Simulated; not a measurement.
# Thermal expansion of InP

InP (space group F4̄3m, No. 216), a = 6.017 Å. Computed with RPBE phonons from the program in the quasi-harmonic approximation.

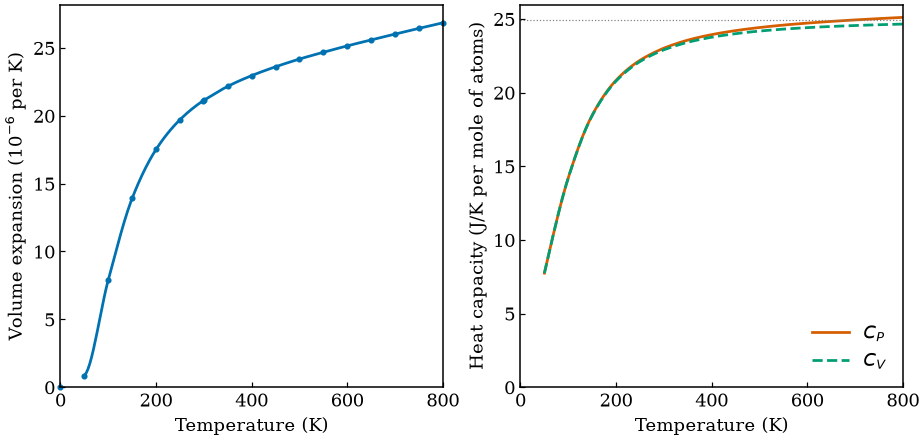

At 300 K the volume grows by 21.1 × 10⁻⁶ per kelvin, which is 7.0 × 10⁻⁶ for a length. At 800 K the heat capacity at constant pressure exceeds that at constant volume by 0.5 J/K per mole of atoms. The quasi-harmonic approximation behind this lets the phonons depend on the volume and on nothing else, which fails near melting.

Cost of the run (DFPT phonons and thermal expansion, RPBE, InP, 2 atoms, k-mesh 12×12×12, cutoff 487.2 eV, q-mesh 4×4×4): 28 min of wall time on 4 threads of Arm Neoverse V2, shared host.
